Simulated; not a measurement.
# SrFeO3: a trial structure relaxed, part 2 of 3

Aim: relax SrFeO3 from this start, hexagonal perovskite (2H) type (P6_3/mmc, No. 194), and see where it ends.

DFT PBE, scalar-relativistic, plane waves, PAW. Earlier steps stand in the parts before.

### Step 4. Rough relaxation on the coarse mesh (candidate A)

Input file input.yaml:

```yaml
crystal:
  lattice:
    - [4.4643380155, 0.0, 0.0]
    - [-2.2321690078, 3.8662301325, 0.0]
    - [0.0, 0.0, 8.5001859829]
  atoms:
    - { symbol: Sr, position: [0.0, 0.0, 0.5] }
    - { symbol: Sr, position: [0.0, 0.0, 0.0] }
    - { symbol: Fe, position: [0.3333333333, 0.6666666667, 0.75], spin: 3.78 }
    - { symbol: Fe, position: [0.6666666667, 0.3333333333, 0.25], spin: 3.78 }
    - { symbol: O, position: [0.1689155763, 0.3378311526, 0.25], spin: 0.16 }
    - { symbol: O, position: [0.8310844237, 0.1689155763, 0.75], spin: 0.16 }
    - { symbol: O, position: [0.8310844237, 0.6621688474, 0.75], spin: 0.16 }
    - { symbol: O, position: [0.1689155763, 0.8310844237, 0.25], spin: 0.16 }
    - { symbol: O, position: [0.6621688474, 0.8310844237, 0.25], spin: 0.16 }
    - { symbol: O, position: [0.3378311526, 0.1689155763, 0.75], spin: 0.16 }
basis:
  ecutwfc: 420
kpoints:
  mp_grid: { grid: [6, 6, 2] }
hamiltonian:
  xc: pbe
scf:
  occupations: { method: gaussian, width: 0.1 }
  lower_state_search: "off"
output:
  forces: true
  stress: true
  eigenvalues: true
  populations: true
magnetization:
  spin_polarized: true
relax:
  adjacent_minimum: "off"
  f_tol: 0.04
  max_steps: 70
  cell: { stress_tol: 0.4 }
```

Run with:

```bash
$ dft run input.yaml --threads 1 --pin off --max-ram 2560MiB --backend cpu --events-out ev --progress --plain --runs-dir out
```

The program printed:

```text
Warning: RAYON_NUM_THREADS=1 ignored (pool sized by the plan → 1); use --threads N
Engine: dft, x86_64-unknown-linux-gnu
Pseudopotentials: kind: paw
Pseudopotential: Sr, paw, valence charge 10, recommended cutoff 420 eV (normal), Sr.paw
Pseudopotential: Fe, paw, valence charge 16, recommended cutoff 420 eV (normal), Fe.paw
Pseudopotential: O, paw, valence charge 6, recommended cutoff 420 eV (normal), O.paw
Functional definition: PBE
  parameter kappa = 0.804
  parameter beta = 0.06672455060314922
  exchange = pbe_x(kappa = kappa, mu = beta*pi^2/3)
  correlation = pbe_c(beta = beta)
Crystal: 10 atoms, lattice volume = 146.715 Å³
Basis set: ecut = 420 eV, 2879 PW (Γ), exchange–correlation on 60×60×120 points (8 copies of the dense FFT grid, shifted against one another)
Bands: 59, of which v1, the nominal top of the filled ones, is band 44 counted from 1 (43 counted from 0)
Symmetry: 24 space group operations
Space group: P63/mmc (ITA 194), of the structure as read, at distance tolerance 5.3e-5 Å
Magnetic group: BNS 194.263 (UNI 1493), of the structure as read, at distance tolerance 5.3e-5 Å
k-points: 14 of 72
Non-local potential: Sr, projectors of the file, l = 0: 3, l = 1: 2, l = 2: 2
Non-local potential: Fe, projectors of the file, l = 0: 3, l = 1: 2, l = 2: 3, l = 3: 1
Non-local potential: O, projectors of the file, l = 0: 2, l = 1: 2, l = 2: 1
PAW form: soft (Blöchl's): semilocal exchange-correlation on the pseudo side does not see the compensation charge
PAW one-centre angular grid: Sr, 110 points (default); XC on 64 Gauss nodes
PAW one-centre angular grid: Fe, 590 points (default); XC on 64 Gauss nodes
PAW one-centre angular grid: O, 110 points (default); XC on 64 Gauss nodes
Initial density: superposition of atomic densities (chi_scale 0.1, normalization cell, long waves kept (reshape's long-wave potential 0.01 eV rms))
Starting moments: Σ|m| = 8.52 μB on 8 of 10 sites
Initial wavefunctions: pseudopotential atomic-orbital guess
Functional: x = pbe(κ = 0.804, μ = 0.2195149727645171), c = pbe(β = 0.06672455060314922)
SCF iter   1: F=—  HF=-19466.569126 eV  |F-HF|=—  |Δ(HF+E_count)|=         —  Δρ=3.39e-1 (↑1.18e-1 ↓3.39e-1)  dr2=2.76e2  dr2_m=2.82e1  M=1.202 μB ∫|m|=1.705 μB  β_m=0.30  ethr=3.10e-3  ⟨swp⟩=9.1  Hψ=7659  notcnv=0  defer=1
preconditioner: auto → Kerker (q_TF=auto, 2.505 Å⁻¹)  [metal: Δε(μ)=0.021 eV  Ē_g=11.276 eV  σ=0.100 eV  W_gap=0.12  n_scr=36 (ndim 8)  ℏωp=25.3 eV  f_vac=0.000  D(μ)=7.82/eV (n_scr^D=68)]
spin=Collinear: Kerker preconditioning applied to the charge; magnetization (m = ρ↑ − ρ↓) channel mixes plain (no charge-response kernel on spin).
SCF iter   2: F=—  HF=-19468.651404 eV  |F-HF|=—  |Δ(HF+E_count)|=    2.08e0  Δρ=2.92e-1 (↑2.92e-1 ↓1.87e-1)  dr2=3.27e2  dr2_m=5.48e0  M=3.590 μB ∫|m|=3.885 μB  β_m=0.30  ethr=3.10e-3  ⟨swp⟩=5.0  Hψ=4415  notcnv=0  defer=213
SCF iter   3: F=—  HF=-19445.098602 eV  |F-HF|=—  |Δ(HF+E_count)|=    2.36e1  Δρ=4.48e-2 (↑3.33e-2 ↓4.48e-2)  dr2=7.96e0  dr2_m=4.62e-1  M=4.543 μB ∫|m|=5.039 μB  β_m=0.30  ethr=3.10e-3  ⟨swp⟩=3.9  Hψ=4012  notcnv=0  defer=145
SCF iter   4: F=—  HF=-19445.239265 eV  |F-HF|=—  |Δ(HF+E_count)|=   1.41e-1  Δρ=1.22e-1 (↑5.42e-2 ↓1.22e-1)  dr2=2.87e1  dr2_m=5.94e0  M=8.206 μB ∫|m|=8.311 μB  β_m=1.00  ethr=3.10e-3  ⟨swp⟩=2.8  Hψ=3032  notcnv=0  defer=157
SCF iter   5: F=—  HF=-19443.397798 eV  |F-HF|=—  |Δ(HF+E_count)|=    1.84e0  Δρ=2.87e-2 (↑2.87e-2 ↓1.75e-2)  dr2=1.61e0  dr2_m=4.05e-1  M=8.057 μB ∫|m|=8.392 μB  β_m=0.30  ethr=3.10e-3  ⟨swp⟩=2.5  Hψ=2866  notcnv=0  defer=129
SCF iter   6: F=—  HF=-19443.973749 eV  |F-HF|=—  |Δ(HF+E_count)|=   5.76e-1  Δρ=1.88e-2 (↑1.57e-2 ↓1.88e-2)  dr2=2.45e-1  dr2_m=3.09e-1  M=7.832 μB ∫|m|=8.146 μB  β_m=0.30  ethr=1.83e-3  ⟨swp⟩=3.0  Hψ=2923  notcnv=0  defer=137
Mixer restart at iter 6: flushing history
spin-set hold released at iteration 6 (site moments contracting): the magnetisation degrees of freedom join the quasi-Newton model from the next iteration; the mixer history was flushed
SCF iter   7: F=—  HF=-19444.347921 eV  |F-HF|=—  |Δ(HF+E_count)|=   3.74e-1  Δρ=1.61e-2 (↑1.61e-2 ↓8.82e-3)  dr2=6.03e-1  dr2_m=1.19e-1  M=8.203 μB ∫|m|=8.536 μB  β_m=0.49  ethr=2.79e-4  ⟨swp⟩=2.1  Hψ=3080  notcnv=0  defer=144
SCF iter   8: F=—  HF=-19444.647819 eV  |F-HF|=—  |Δ(HF+E_count)|=   3.00e-1  Δρ=2.09e-2 (↑8.81e-3 ↓2.09e-2)  dr2=8.19e-1  dr2_m=1.24e-1  M=7.784 μB ∫|m|=8.130 μB  β_m=0.50  ethr=2.79e-4  ⟨swp⟩=2.1  Hψ=2833  notcnv=0  defer=134
SCF iter   9: F=—  HF=-19444.722646 eV  |F-HF|=—  |Δ(HF+E_count)|=   7.48e-2  Δρ=3.30e-3 (↑3.30e-3 ↓2.60e-3)  dr2=2.69e-2  dr2_m=8.02e-3  M=8.219 μB ∫|m|=8.601 μB  β_m=0.75  ethr=2.79e-4  ⟨swp⟩=2.0  Hψ=3230  notcnv=0  defer=136
SCF iter  10: F=—  HF=-19444.731563 eV  |F-HF|=—  |Δ(HF+E_count)|=   8.92e-3  Δρ=3.06e-3 (↑2.71e-3 ↓3.06e-3)  dr2=4.42e-2  dr2_m=1.72e-3  M=8.381 μB ∫|m|=8.780 μB  β_m=0.79  ethr=3.05e-5  ⟨swp⟩=2.5  Hψ=2760  notcnv=0  defer=136
SCF iter  11: F=—  HF=-19444.729641 eV  |F-HF|=—  |Δ(HF+E_count)|=   1.92e-3  Δρ=7.82e-4 (↑7.82e-4 ↓5.80e-4)  dr2=3.18e-3  dr2_m=8.88e-5  M=8.312 μB ∫|m|=8.715 μB  β_m=0.89  ethr=3.05e-5  ⟨swp⟩=1.5  Hψ=1692  notcnv=0  defer=136
SCF iter  12: F=—  HF=-19444.730195 eV  |F-HF|=—  |Δ(HF+E_count)|=   5.53e-4  Δρ=7.84e-4 (↑6.50e-4 ↓7.84e-4)  dr2=2.24e-3  dr2_m=2.40e-4  M=8.258 μB ∫|m|=8.662 μB  β_m=0.95  ethr=3.61e-6  ⟨swp⟩=1.3  Hψ=1567  notcnv=0  defer=136
SCF iter  13: F=—  HF=-19444.730347 eV  |F-HF|=—  |Δ(HF+E_count)|=   1.52e-4  Δρ=7.30e-4 (↑3.94e-4 ↓7.30e-4)  dr2=1.68e-3  dr2_m=7.44e-5  M=8.257 μB ∫|m|=8.660 μB  β_m=0.79  ethr=2.55e-6  ⟨swp⟩=1.6  Hψ=1785  notcnv=0  defer=136
SCF iter  14: F=—  HF=-19444.730258 eV  |F-HF|=—  |Δ(HF+E_count)|=   8.86e-5  Δρ=7.13e-5 (↑6.91e-5 ↓7.13e-5)  dr2=3.81e-5  dr2_m=1.66e-6  M=8.269 μB ∫|m|=8.672 μB  β_m=0.90  ethr=1.91e-6  ⟨swp⟩=1.9  Hψ=1602  notcnv=0  defer=136
SCF iter  15: F=—  HF=-19444.730270 eV  |F-HF|=—  |Δ(HF+E_count)|=   1.22e-5  Δρ=6.88e-5 (↑5.62e-5 ↓6.88e-5)  dr2=2.00e-5  dr2_m=9.08e-7  M=8.273 μB ∫|m|=8.676 μB  β_m=0.94  ethr=4.33e-8  ⟨swp⟩=2.3  Hψ=2251  notcnv=0  defer=136
SCF iter  16: F=—  HF=-19444.730271 eV  |F-HF|=—  |Δ(HF+E_count)|=   6.25e-8  Δρ=6.22e-5 (↑3.92e-5 ↓6.22e-5)  dr2=1.44e-5  dr2_m=7.52e-7  M=8.270 μB ∫|m|=8.673 μB  β_m=0.80  ethr=2.28e-8  ⟨swp⟩=2.2  Hψ=2031  notcnv=0  defer=136
SCF iter  17: F=—  HF=-19444.730270 eV  |F-HF|=—  |Δ(HF+E_count)|=   5.97e-7  Δρ=3.17e-5 (↑2.06e-5 ↓3.17e-5)  dr2=3.80e-6  dr2_m=2.10e-7  M=8.270 μB ∫|m|=8.674 μB  β_m=0.90  ethr=1.64e-8  ⟨swp⟩=1.0  Hψ=1516  notcnv=0  defer=136
SCF iter  18: F=—  HF=-19444.730270 eV  |F-HF|=—  |Δ(HF+E_count)|=   2.11e-7  Δρ=5.07e-6 (↑4.23e-6 ↓5.07e-6)  dr2=1.31e-7  dr2_m=6.16e-9  M=8.271 μB ∫|m|=8.674 μB  β_m=0.95  ethr=4.32e-9  ⟨swp⟩=1.2  Hψ=1533  notcnv=0  defer=136
SCF iter  19: F=-19444.730270 eV  HF=-19444.730270 eV  |F-HF|=1.51e-8  |Δ(HF+E_count)|=   4.72e-9  Δρ=2.23e-6 (↑1.45e-6 ↓2.23e-6)  dr2=1.78e-8  dr2_m=1.26e-9  M=8.271 μB ∫|m|=8.674 μB  ethr=1.14e-10  ⟨swp⟩=13.6  Hψ=6779  notcnv=0
SCF 1 converged in 19 iterations: F = -19444.730270 eV  dr2 = 1.78e-8
relax step   1: F+E_penalty+E_count = -19444.73026972 eV  Δ(F+E_penalty+E_count) = +0.000e0 eV  max|allowed force component| = 6.762e-2 eV/Å  Δτ_max = 0.0000 Å  P = +1.387 GPa  Ω = 146.715 Å³  (19 SCF iters, dr2 threshold 1.00e-7 eV, accepted)
[... 18 lines left out ...]
relax step   2: F+E_penalty+E_count = -19444.73140806 eV  Δ(F+E_penalty+E_count) = -1.138e-3 eV  max|allowed force component| = 4.765e-2 eV/Å  Δτ_max = 0.0012 Å  P = -1.106 GPa  Ω = 150.407 Å³  energy of the carried Pulay correction = -1.164e-2 eV  (9 SCF iters, dr2 threshold 1.00e-6 eV, accepted)
[... 14 lines left out ...]
relax step   3: F+E_penalty+E_count = -19444.74503858 eV  Δ(F+E_penalty+E_count) = -1.363e-2 eV  max|allowed force component| = 4.414e-3 eV/Å  Δτ_max = 0.0002 Å  P = -0.128 GPa  Ω = 148.875 Å³  energy of the carried Pulay correction = -6.847e-3 eV  (8 SCF iters, dr2 threshold 1.00e-6 eV, accepted)
[... 12 lines left out ...]
relax step   4: F+E_penalty+E_count = -19444.75458143 eV  Δ(F+E_penalty+E_count) = -9.543e-3 eV  max|allowed force component| = 4.348e-3 eV/Å  Δτ_max = 0.0000 Å  P = -0.029 GPa  Ω = 148.875 Å³  stress off target by 1.89e-1 GPa  SCF on the basis re-selected at this cell (its energy is not comparable with the rows above)  (7 SCF iters)
basis re-selected at this cell: Δ(F+E_penalty+E_count) = -9.543e-3 eV, ΔP = +0.099 GPa vs the last step (what re-selecting the basis moved, of the pressure what is left beyond the Pulay correction that the steps carried, after the strain that the cell walked since its last selection, with what the two solves' SCF thresholds leave and, on support functions, any second-order correction that the steps lacked; it is no measure of the basis error at this ecutwfc). This SCF's stress stands 1.89e-1 GPa from its target on what of the cell is left free (relax.cell.stress_tol is 4.00e-1 GPa) and its largest allowed force component is 4.35e-3 eV/Å (relax.f_tol is 4.00e-2 eV/Å): within both
SCF converged after 7 iterations
Magnetization: 8.2308 μB (48.1154 up, 39.8846 down)
Absolute magnetization: 8.6620 μB (∫|ρ↑−ρ↓|, with the PAW one-centre terms)
Spin contamination: 0.1331 ħ² per cell (⟨S²⟩ above its minimum at these occupations)
Per-site moments (μB) at R_I (Å): [(-0.010346535753640541, 1.0403281648889828), (-0.010346535753640515, 1.040328164888983), (3.217094316964497, 0.9203573281366105), (3.217094316964497, 0.9203573281366105), (0.26078372242131975, 0.9085895454029119), (0.26078372242131953, 0.9085895454029118), (0.26078372242132053, 0.9085895454029119), (0.26078372242131936, 0.9085895454029119), (0.2607837224213189, 0.9085895454029119), (0.26078372242131986, 0.9085895454029118)]
Free energy (F): -19444.754581 eV
Harris-Foulkes:  -19444.754581 eV  (|F-HF|=1.09e-11)
Internal energy: -19444.734399 eV  (E = F + TS)
E sigma→0 (E₀):  -19444.744490 eV
Entropy (-TS):   -0.020183 eV (-2.018 meV/atom)
Fermi energy:    8.522724 eV
--- Per-component energies (eV) ---
  E_band       = -939.971949
  E_kinetic    = 2207.364684
  E_local      = -10098.077769  (includes V_loc(G=0)·N_el)
  E_nonlocal   = 1152.012062
  E_hartree    = 3937.724836
  E_xc         = -1014.829963
  E_vxc        = -1178.529986  (∫ρ·V_xc dr)
  E_paw        = -9072.484458  (= ΣΔE_a)
  E_vpaw       = -898.203266  (= ΣTr[D̂ρ^β])
  E_aug_tail   = 0.016143  (compensation charges beyond the density's cutoff)
  E_ewald      = -6556.459934
  E_smearing   = -0.020183  (= −TS)
  E_closure    = 0.000000  (closes the sum)
  Σ components = -19444.754581   (vs F -19444.754581, Δ=0.00e0)
--- Forces (eV/Å), atoms counted from 1 ---
  atom   1  Sr    -0.00000000     0.00000000     0.00000000
  atom   2  Sr     0.00000000    -0.00000000     0.00000000
  atom   3  Fe     0.00000000    -0.00000000    -0.00000000
  atom   4  Fe    -0.00000000     0.00000000     0.00000000
  atom   5  O      0.00000000    -0.00434760    -0.00000000
  atom   6  O      0.00376514    -0.00217380     0.00000000
  atom   7  O     -0.00000000     0.00434760     0.00000000
  atom   8  O     -0.00376514     0.00217380    -0.00000000
  atom   9  O      0.00376514     0.00217380     0.00000000
  atom  10  O     -0.00376514    -0.00217380    -0.00000000
  max |Σ_I F_I| component: 4.77e-18 eV/Å
--- Stress (GPa, compression-positive) ---
       -0.138221       0.000000       0.000000
        0.000000      -0.138221       0.000000
        0.000000       0.000000       0.188653
  P = ⅓ Tr σ = -0.0293 GPa (-0.293 kbar)
--- Band table (eV; the first three rows and the last of 28) ---
  k-point 0 ↑: bands = ["-81.3066", "-81.3066", "-47.5391", "-47.5391", "-47.5391", "-47.5391", "-46.9468", "-46.9468", "-25.8461", "-25.8311", "-11.6694", "-11.1149", "-8.9536", "-8.9536", "-8.4329", "-8.4329", "-8.0249", "-8.0249", "-7.8457", "-7.3778", "-7.3778", "-6.9749", "1.9646", "2.4608", "2.9655", "2.9655", "3.1385", "3.1385", "3.2794", "4.6920", "4.8549", "4.8549", "4.9451", "4.9451", "5.3080", "5.3080", "5.3098", "5.3098", "5.4065", "5.6755", "5.6755", "5.7689", "6.4007", "6.4007", "7.8581", "7.8636", "8.3064", "8.9340", "8.9340", "8.9704", "8.9704", "9.5387", "10.6367", "12.8212", "12.8212", "13.0018", "13.0018", "14.1368", "14.6535"]
[... 3 lines left out ...]
--- Relaxed structure (3 steps of the walk, 3 accepted, 1 SCFs on fresh bases) ---
  F+E_penalty+E_count = -19444.75458143 eV   max|allowed force component| = 4.348e-3 eV/Å   (the final SCF, on the basis selected at the relaxed cell)
  cell:  # Å, volume = 148.8748 Å³
    - [4.462217487362713, 2.8853814360798936e-11, -8.127964512450301e-30]
    - [-2.2311087437063444, 3.8643937012528498, -1.0883751660073186e-18]
    - [-2.8969964123483185e-33, -2.3928713535425078e-18, 8.63354192394338]
  atoms:
    - { symbol: Sr, position: [2.6057851221516708e-20, 2.4186981677667617e-20, 0.49999999999999994] }
    - { symbol: Sr, position: [2.6057851221515962e-20, 2.4186981677668673e-20, 1.508435102408763e-35] }
    - { symbol: Fe, position: [0.3333333333333333, 0.6666666666666666, 0.7499999999999998] }
    - { symbol: Fe, position: [0.6666666666666667, 0.33333333333333326, 0.24999999999999997] }
    - { symbol: O, position: [0.1687932193334443, 0.3375864386668886, 0.24999999999999997] }
    - { symbol: O, position: [0.8312067806665555, 0.16879321933344427, 0.7499999999999998] }
    - { symbol: O, position: [0.8312067806665556, 0.6624135613331114, 0.7499999999999998] }
    - { symbol: O, position: [0.16879321933344427, 0.8312067806665556, 0.24999999999999997] }
    - { symbol: O, position: [0.6624135613331114, 0.8312067806665556, 0.24999999999999997] }
    - { symbol: O, position: [0.3375864386668886, 0.16879321933344424, 0.7499999999999998] }
--- Löwdin populations: 10 sites ---
  site symbol       q [e]    m [muB]
     0     Sr      8.3438    -0.0333
     1     Sr      8.3438    -0.0333
     2     Fe     15.0449     3.3094
     3     Fe     15.0449     3.3094
     4      O      6.7414     0.2906
     5      O      6.7414     0.2906
     6      O      6.7414     0.2906
     7      O      6.7414     0.2906
     8      O      6.7414     0.2906
     9      O      6.7414     0.2906
  spilling = 0.008802 (of n_electrons = 88.000000)
```

Run time: 55 s. Hardware: 1 thread of Intel Xeon Platinum 8375C at 2.90GHz (Ice Lake), shared host; peak memory 0.59 GiB.

Step by step:

```csv
step,E - E(step 1) (eV/cell),largest force component (eV/Å),pressure (GPa),volume (Å³)
1,0.0000,0.0676,1.39,146.71
2,-0.0011,0.0476,-1.11,150.41
3,-0.0148,0.0044,-0.13,148.87
4,-0.0243,0.0043,-0.03,148.87
```

Step 1 is the start. Step 4 repeats the geometry before it on a plane-wave basis chosen anew for that cell, so its energy need not be comparable with the rows above.

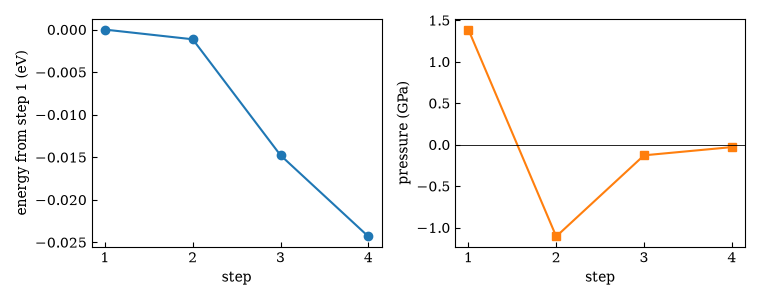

Energy and pressure along the relaxation.

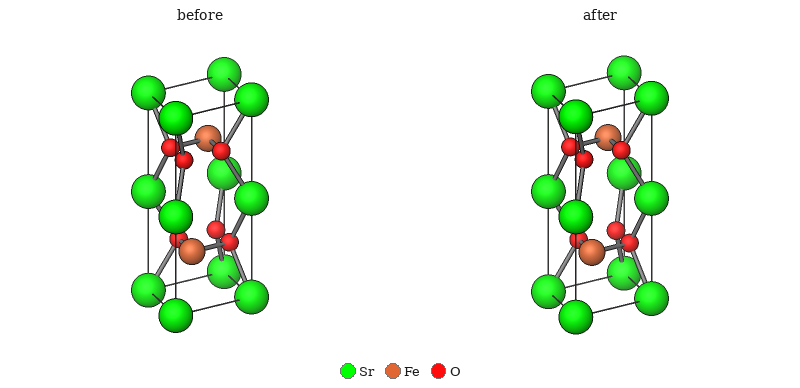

The structure before (left) and after (right) the relaxation, drawn at the same scale.

|  | before | after | change |
| --- | --- | --- | --- |
| a (Å) | 4.464 | 4.462 | 0.0 % |
| b (Å) | 4.464 | 4.462 | 0.0 % |
| c (Å) | 8.500 | 8.634 | +1.6 % |
| volume (Å³/atom) | 14.67 | 14.89 | +1.5 % |
| shortest distance (Å) | 2.202 | 2.203 | 0.0 % |
| space group (0.01 Å) | P6_3/mmc | P6_3/mmc | same |

The run keeps the 24 symmetry operations of the start, so it could not have lowered the symmetry.

By site:

| atom | moment in the atom's sphere (μB) | Löwdin electrons |
| --- | --- | --- |
| Sr1 | -0.01 | 8.34 |
| Sr2 | -0.01 | 8.34 |
| Fe3 | 3.22 | 15.04 |
| Fe4 | 3.22 | 15.04 |
| O5 | 0.26 | 6.74 |
| O6 | 0.26 | 6.74 |
| O7 | 0.26 | 6.74 |
| O8 | 0.26 | 6.74 |
| O9 | 0.26 | 6.74 |
| O10 | 0.26 | 6.74 |

The Löwdin counts miss 0.77 of the 88 electrons, which the atomic orbitals do not span, so they are no charges.

(Part 2 of 3 ends here.)
